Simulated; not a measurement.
# CuNi: parallel and opposed starts

Does CuNi prefer parallel or opposed moments?

Calculated with an electronic-structure code; PBEsol; plane-wave spin-polarised DFT, collinear, PAW, self-consistent single point; PAW set soft_1.

## (1) The structure

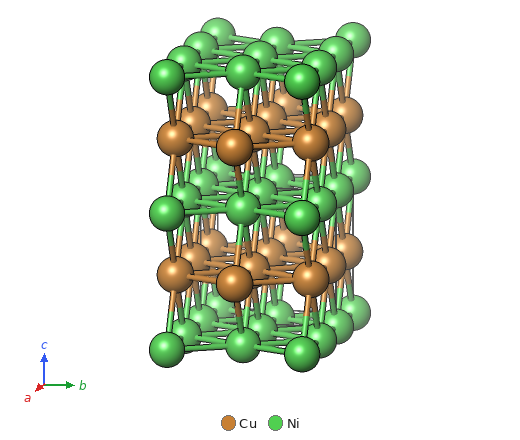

The starting structure, seen slightly off an axis (copper orange, nickel green). 3×1×2 cells are drawn. This picture shows the conventional cell, with its axes. Some periodic images of atoms are drawn too.

## (2) Start 1: ferro +

The first start has every moment pointing the same way.

File input.yaml:

```yaml
crystal:
  lattice:
    - [1.287150885, -2.061245655, 0.0]
    - [1.287150885, 2.061245655, 0.0]
    - [0.0, 0.0, 4.13314932]
  atoms:
    - { symbol: Cu, position: [0.5, 0.5, 0.5] }
    - { symbol: Ni, position: [0.0, 0.0, 0.0], spin: 1.0 }
magnetization:
  spin_polarized: true
kpoints:
  mp_grid: { grid: [18, 18, 10] }
hamiltonian:
  xc: pbesol
  pseudopotentials: { kind: paw, paw: { folder: soft_1 }, xc_functional: pbe }
scf:
  occupations: { method: fermi_dirac, width: 0.1 }
  lower_state_search: "off"
checkpoint:
  write: ground.run
  compress: false
  write_wavefunctions: false
  write_every: 100000
```

On the command line:

```
$ dft run input.yaml --threads 4 --pin off --max-ram 8192MiB --backend cpu --events-out ev --progress --plain --runs-dir out
```

Numbers of over 12 decimals in the logs are rounded to 6 here.

Log:

```text
Engine: dft, aarch64-unknown-linux-gnu
Pseudopotentials: kind: paw
Pseudopotential: Cu, paw, valence charge 19, recommended cutoff 420 eV (normal), soft_1/Cu.paw
Pseudopotential: Ni, paw, valence charge 18, recommended cutoff 420 eV (normal), soft_1/Ni.paw
Functional definition: PBEsol
  exchange = pbesol_x
  correlation = pbesol_c
Crystal: 2 atoms, lattice volume = 21.932 Å³
Basis set: ecut = 420 eV, 419 PW (Γ)
Bands: 23, of which v1, the nominal top of the filled ones, is band 19 counted from 1 (18 counted from 0)
Symmetry: 8 space group operations
Space group: Cmmm (ITA 65), of the structure as read, at distance tolerance 2.8e-5 Å
Magnetic group: BNS 65.481 (UNI 579), of the structure as read, at distance tolerance 2.8e-5 Å
k-points: 546 of 3240
Non-local potential: Cu, projectors of the file, l = 0: 3, l = 1: 2, l = 2: 3, l = 3: 1
Non-local potential: Ni, projectors of the file, l = 0: 3, l = 1: 2, l = 2: 3, l = 3: 1
PAW form: soft (Blöchl's): semilocal exchange-correlation on the pseudo side does not see the compensation charge
PAW frozen core: Cu, regenerated for the run's functional, and the local potential with it (the file was generated under x = pbe(κ = 0.804, μ = 0.219515), c = pbe(β = 0.066725))
PAW frozen core: Ni, regenerated for the run's functional, and the local potential with it (the file was generated under x = pbe(κ = 0.804, μ = 0.219515), c = pbe(β = 0.066725))
PAW one-centre angular grid: Cu, 590 points (default); XC on 64 Gauss nodes
PAW one-centre angular grid: Ni, 590 points (default); XC on 64 Gauss nodes
Initial density: superposition of atomic densities (chi_scale 0.1, normalization cell)
Starting moments: Σ|m| = 1 μB on 1 of 2 sites
Initial wavefunctions: pseudopotential atomic-orbital guess
Functional: x = pbesol(κ = 0.804, μ = 0.123457), c = pbesol(β = 0.046)
SCF iter   1: F=—  HF=-12399.342262 eV  |F-HF|=—  |Δ(HF+E_count)|=         —  Δρ=3.69e-1 (↑2.92e-1 ↓3.69e-1)  dr2=7.69e1  dr2_m=1.63e0  M=0.065 μB ∫|m|=0.111 μB  β_m=0.30  ethr=3.10e-3  ⟨swp⟩=4.0  Hψ=89569  notcnv=0
preconditioner: auto → none  [metal: Δε(μ)=0.000 eV  Ē_g=10.570 eV  σ=0.100 eV  W_gap=0.00  n_scr=6 (ndim 8)  ℏωp=36.3 eV  f_vac=0.000  D(μ)=2.22/eV (n_scr^D=30)  sad-step TF]
SCF iter   2: F=—  HF=-12396.957819 eV  |F-HF|=—  |Δ(HF+E_count)|=    2.38e0  Δρ=1.90e-1 (↑1.90e-1 ↓1.78e-1)  dr2=1.55e1  dr2_m=2.02e-2  M=0.536 μB ∫|m|=0.599 μB  β_m=0.30  ethr=3.10e-3  ⟨swp⟩=4.0  Hψ=77716  notcnv=0  defer=7
SCF iter   3: F=—  HF=-12393.837908 eV  |F-HF|=—  |Δ(HF+E_count)|=    3.12e0  Δρ=5.65e-2 (↑2.71e-2 ↓5.65e-2)  dr2=6.64e-1  dr2_m=1.39e-1  M=0.339 μB ∫|m|=0.411 μB  β_m=0.30  ethr=3.10e-3  ⟨swp⟩=3.1  Hψ=60708  notcnv=0  defer=17
SCF iter   4: F=—  HF=-12393.628871 eV  |F-HF|=—  |Δ(HF+E_count)|=   2.09e-1  Δρ=3.57e-2 (↑3.57e-2 ↓1.66e-2)  dr2=2.14e-1  dr2_m=3.89e-2  M=0.388 μB ∫|m|=0.455 μB  β_m=0.30  ethr=1.79e-3  ⟨swp⟩=2.0  Hψ=48766  notcnv=0  defer=91
SCF iter   5: F=—  HF=-12393.606959 eV  |F-HF|=—  |Δ(HF+E_count)|=   2.19e-2  Δρ=1.50e-2 (↑1.50e-2 ↓1.50e-2)  dr2=2.02e-2  dr2_m=3.83e-2  M=0.351 μB ∫|m|=0.419 μB  β_m=0.30  ethr=5.78e-4  ⟨swp⟩=2.1  Hψ=42629  notcnv=0  defer=91
SCF iter   6: F=—  HF=-12393.651383 eV  |F-HF|=—  |Δ(HF+E_count)|=   4.44e-2  Δρ=2.28e-2 (↑2.28e-2 ↓1.35e-2)  dr2=1.71e-1  dr2_m=1.75e-2  M=0.352 μB ∫|m|=0.423 μB  β_m=1.00  ethr=5.46e-5  ⟨swp⟩=2.0  Hψ=43452  notcnv=0  defer=90
SCF iter   7: F=—  HF=-12393.648686 eV  |F-HF|=—  |Δ(HF+E_count)|=   2.70e-3  Δρ=9.50e-3 (↑9.50e-3 ↓7.12e-3)  dr2=3.49e-2  dr2_m=2.38e-3  M=0.319 μB ∫|m|=0.396 μB  β_m=0.30  ethr=5.46e-5  ⟨swp⟩=1.6  Hψ=35206  notcnv=0  defer=70
SCF iter   8: F=—  HF=-12393.649394 eV  |F-HF|=—  |Δ(HF+E_count)|=   7.08e-4  Δρ=7.35e-3 (↑7.35e-3 ↓4.36e-3)  dr2=1.08e-2  dr2_m=3.96e-3  M=0.304 μB ∫|m|=0.378 μB  β_m=0.30  ethr=5.46e-5  ⟨swp⟩=1.0  Hψ=25045  notcnv=0  defer=70
Mixer restart at iter 8: flushing history
spin-set hold released at iteration 8 (site moments contracting): the magnetisation degrees of freedom join the quasi-Newton model from the next iteration; the mixer history was flushed
SCF iter   9: F=—  HF=-12393.653436 eV  |F-HF|=—  |Δ(HF+E_count)|=   4.04e-3  Δρ=1.36e-2 (↑4.08e-3 ↓1.36e-2)  dr2=4.65e-2  dr2_m=7.81e-3  M=0.281 μB ∫|m|=0.351 μB  β_m=0.21  ethr=2.91e-5  ⟨swp⟩=2.0  Hψ=38679  notcnv=0  defer=70  recentre
[...]
SCF iter  16: F=—  HF=-12393.655391 eV  |F-HF|=—  |Δ(HF+E_count)|=   8.54e-5  Δρ=6.04e-4 (↑6.04e-4 ↓5.00e-4)  dr2=1.54e-4  dr2_m=1.59e-5  M=0.007 μB ∫|m|=0.009 μB  β_m=0.85  ethr=3.30e-7  ⟨swp⟩=2.0  Hψ=44984  notcnv=0  defer=70
SCF iter  17: F=—  HF=-12393.655392 eV  |F-HF|=—  |Δ(HF+E_count)|=   2.87e-7  Δρ=1.43e-4 (↑1.43e-4 ↓6.05e-5)  dr2=2.23e-6  dr2_m=1.38e-6  M=-0.002 μB ∫|m|=0.003 μB  β_m=0.88  ethr=3.30e-7  ⟨swp⟩=1.5  Hψ=28937  notcnv=0  defer=70
SCF iter  18: F=—  HF=-12393.655405 eV  |F-HF|=—  |Δ(HF+E_count)|=   1.29e-5  Δρ=5.00e-5 (↑5.00e-5 ↓4.86e-5)  dr2=2.14e-6  dr2_m=1.01e-8  M=0.000 μB ∫|m|=0.000 μB  β_m=0.80  ethr=6.03e-9  ⟨swp⟩=2.1  Hψ=41443  notcnv=0  defer=70
SCF iter  19: F=—  HF=-12393.655404 eV  |F-HF|=—  |Δ(HF+E_count)|=   9.32e-8  Δρ=5.17e-5 (↑4.86e-5 ↓5.17e-5)  dr2=1.97e-6  dr2_m=1.06e-8  M=0.000 μB ∫|m|=0.000 μB  β_m=0.63  ethr=5.78e-9  ⟨swp⟩=1.4  Hψ=26032  notcnv=0  defer=70
SCF iter  20: F=—  HF=-12393.655404 eV  |F-HF|=—  |Δ(HF+E_count)|=   1.30e-7  Δρ=2.00e-5 (↑2.00e-5 ↓1.91e-5)  dr2=3.00e-7  dr2_m=2.27e-9  M=0.000 μB ∫|m|=0.000 μB  β_m=0.73  ethr=5.33e-9  ⟨swp⟩=1.0  Hψ=25067  notcnv=0  defer=70
iter 21 did not close the SCF: its close was put off for a magnetic moment that had not settled (scf_convergence_deferred on its scf_iter line)
SCF iter  21: F=-12393.655404 eV  HF=-12393.655404 eV  |F-HF|=1.80e-8  |Δ(HF+E_count)|=   2.00e-8  Δρ=6.57e-6 (↑6.57e-6 ↓3.46e-6)  dr2=1.94e-8  dr2_m=9.26e-10  M=0.000 μB ∫|m|=0.000 μB  β_m=0.73  ethr=2.70e-10  ⟨swp⟩=1.4  Hψ=55345  notcnv=0
iter 22 did not close the SCF: its close was put off for a magnetic moment that had not settled (scf_convergence_deferred on its scf_iter line)
SCF iter  22: F=-12393.655404 eV  HF=-12393.655404 eV  |F-HF|=1.92e-9  |Δ(HF+E_count)|=  3.62e-10  Δρ=2.37e-6 (↑2.37e-6 ↓1.17e-6)  dr2=1.96e-9  dr2_m=1.24e-10  M=0.000 μB ∫|m|=0.000 μB  β_m=0.70  ethr=5.23e-11  ⟨swp⟩=1.3  Hψ=57724  notcnv=0
SCF iter  23: F=-12393.655404 eV  HF=-12393.655404 eV  |F-HF|=2.55e-11  |Δ(HF+E_count)|=  1.49e-10  Δρ=2.75e-7 (↑2.09e-7 ↓2.75e-7)  dr2=2.51e-11  dr2_m=9.71e-13  M=0.000 μB ∫|m|=0.000 μB  ethr=5.30e-12  ⟨swp⟩=1.2  Hψ=62387  notcnv=0
WARN: the starting moments were not kept: the SCF closed with an absolute magnetisation of 9.1e-6 μB, where they sum to 1 μB in size (1 site). That is at most 0.1 of that sum. Measured as dr2_m measures the in/out step, that magnetisation stands 2.1e-10 eV from none, at or under the dr2_threshold of 1.0e-7 eV: it is no larger than a step whose dr2_m would equal this threshold. The system may hold no moment; this SCF  [...]
SCF 1 converged in 23 iterations: F = -12393.655404 eV  dr2 = 2.51e-11
  greatest PAW one-centre occupation: 1.001 electrons in one spin orbital (limit 2), on the Ni atom at site 1 (counted from 0), in its partial waves of l = 1
SCF converged after 23 iterations
Magnetization: 0.0000 μB (18.5000 up, 18.5000 down)
Absolute magnetization: 0.0000 μB (∫|ρ↑−ρ↓|, with the PAW one-centre terms)
Spin contamination: 0.0000 ħ² per cell (⟨S²⟩ above its minimum at these occupations)
Per-site moments (μB) at R_I (Å): [(-7.476535583881715e-8, 1.002425), (8.46111071346567e-6, 1.002425)]
Free energy (F): -12393.655404 eV
Harris-Foulkes:  -12393.655404 eV  (|F-HF|=2.55e-11)
Internal energy: -12393.592856 eV  (E = F + TS)
E sigma→0 (E₀):  -12393.624130 eV
Entropy (-TS):   -0.062548 eV (-31.274 meV/atom)
Fermi energy:    17.433324 eV
--- Per-component energies (eV) ---
  E_band       = -633.130374
  E_kinetic    = 603.622334
  E_local      = -7129.908212  (includes V_loc(G=0)·N_el)
  E_nonlocal   = 775.434075
  E_hartree    = 3344.246773
  E_xc         = -181.345799
  E_vxc        = -235.048840  (∫ρ·V_xc dr)
  E_paw        = -3400.191662  (= ΣΔE_a)
  E_vpaw       = -1335.724781  (= ΣTr[D̂ρ^β])
  E_aug_tail   = 0.002068  (compensation charges beyond the density's cutoff)
  E_ewald      = -6405.855926
  E_core_change = 0.403492  (= ΣΔE_core)
  E_smearing   = -0.062548  (= −TS)
  E_closure    = -0.000000  (closes the sum)
  Σ components = -12393.655404   (vs F -12393.655404, Δ=0.00e0)
```

Elapsed: 17 s, on 4 threads of Arm Neoverse V1, shared host; peak memory 0.64 GiB; 64 s of CPU time.

The site moment vanishes on all atoms.

The run ends non-magnetic by the rule used here (no moment over 0.15 μB; the largest is 0.000).

## (3) Start 2: antiferro q=(1/2,1/2,1/2) +−

Wavevectors q are in fractions of the reciprocal vectors of the first cell as typed.

Now an order with opposed moments, at the same cutoff and smearing.

The cell is doubled to 4 atoms to hold this order.

input.yaml, the sections that differ from step 2:

```yaml
crystal:
  lattice:
    - [2.57430177, -4.12249131, 0.0]
    - [2.57430177, 0.0, 0.0]
    - [1.287150885, -2.061245655, 4.13314932]
  atoms:
    - { symbol: Cu, position: [0.75, 0.5, 0.5] }
    - { symbol: Cu, position: [0.25, 0.5, 0.5] }
    - { symbol: Ni, position: [0.0, 0.0, 0.0], spin: 1.0 }
    - { symbol: Ni, position: [0.5, 0.0, 0.0], spin: -1.0 }
kpoints:
  mp_grid: { grid: [17, 17, 17] }
# magnetization, hamiltonian, scf, checkpoint: as in step 2
```

Log:

```text
[...]
Crystal: 4 atoms, lattice volume = 43.863 Å³
Basis set: ecut = 420 eV, 851 PW (Γ)
Bands: 46, of which v1, the nominal top of the filled ones, is band 37 counted from 1 (36 counted from 0)
Symmetry: 8 space group operations
[...]
k-points: 729 of 4913
[...]
Starting moments: Σ|m| = 2 μB on 2 of 4 sites
Starting magnetic order: antiferromagnet; a translation exchanges its spin sublattices: spin-degenerate at every k-point
[...]
SCF iter   1: F=—  HF=-24798.703681 eV  |F-HF|=—  |Δ(HF+E_count)|=         —  Δρ=3.32e-1 (↑3.32e-1 ↓3.32e-1)  dr2=1.54e2  dr2_m=3.15e0  M=0.000 μB ∫|m|=0.214 μB  β_m=0.30  ethr=3.10e-3  ⟨swp⟩=4.7  Hψ=104120  notcnv=0  defer=441
[...]
spin=Collinear: Kerker preconditioning applied to the charge; magnetization (m = ρ↑ − ρ↓) channel mixes plain (no charge-response kernel on spin).
SCF iter   2: F=—  HF=-24793.852489 eV  |F-HF|=—  |Δ(HF+E_count)|=    4.85e0  Δρ=1.86e-1 (↑1.86e-1 ↓1.86e-1)  dr2=3.08e1  dr2_m=3.27e-1  M=0.000 μB ∫|m|=0.842 μB  β_m=0.30  ethr=3.10e-3  ⟨swp⟩=4.0  Hψ=95646  notcnv=0  defer=1314
[...]
SCF iter  19: F=-24787.311222 eV  HF=-24787.311222 eV  |F-HF|=1.07e-8  |Δ(HF+E_count)|=   1.50e-9  Δρ=2.82e-6 (↑2.82e-6 ↓2.82e-6)  dr2=9.29e-9  dr2_m=7.10e-11  M=0.000 μB ∫|m|=0.000 μB  ethr=3.60e-11  ⟨swp⟩=1.8  Hψ=69506  notcnv=0
[...]
SCF 1 converged in 19 iterations: F = -24787.311222 eV  dr2 = 9.29e-9
[...]
SCF converged after 19 iterations
Magnetization: 0.0000 μB (37.0000 up, 37.0000 down)
Absolute magnetization: 0.0000 μB (∫|ρ↑−ρ↓|, with the PAW one-centre terms)
[...]
Per-site moments (μB) at R_I (Å): [(-7.039897870581554e-17, 1.002425), (7.039897870581543e-17, 1.002425), (4.625150814568451e-6, 1.002425), (-4.625150814568451e-6, 1.002425)]
Free energy (F): -24787.311222 eV
[...]
Internal energy: -24787.186569 eV  (E = F + TS)
E sigma→0 (E₀):  -24787.248896 eV
Entropy (-TS):   -0.124654 eV (-31.163 meV/atom)
Fermi energy:    17.432710 eV
[...]
```

The job ended after 41 s (4 threads; peak memory 1.7 GiB).

The site moment vanishes on all atoms.

The run ends non-magnetic by the rule used here (no moment over 0.15 μB; the largest is 0.000), 0.103 meV an atom below the first run in free energy.

## (4) Summary of results

| Property | Result |
| --- | --- |
| lowest state found | non-magnetic |
| starts that kept a moment | 0 of 2 |

None of the 2 starts keeps a moment, so these runs find no magnetism at this level; orders in larger cells may still exist. The runs' energies spread over 0.10 meV an atom.

**Limits.** The k meshes of the cells are not all equivalent, which blurs small differences. Only free energies at a smearing of 0.1 eV are compared; with states at the Fermi level the differences shift at zero width. Only the starts of this study were tried; further patterns, canted and longer-period orders are not in the ranking. The cell is a computed entry of a database, at its computed volume; whether it is the phase that this substance takes at low temperature was not checked, so the results belong to this structure alone. The program's own search for lower states was off in the run that this rests on.

[Logs and program files are shortened in this print: banners, set-up blocks, solver, clock and traceback lines can be left out without a mark of their own.]

[Logs are printed without paths, hosts, clocks, repeated set-up lines and the standing remarks that a program may print on its own settings, such as how far it seeks lower states.]

[Hosts, paths, dates, database ids (printed as entryN), source tags and the programs' standing remarks are cut or masked in the printed files.]

[Where a cell is said to come from a database of computed structures, the database is the Materials Project.]
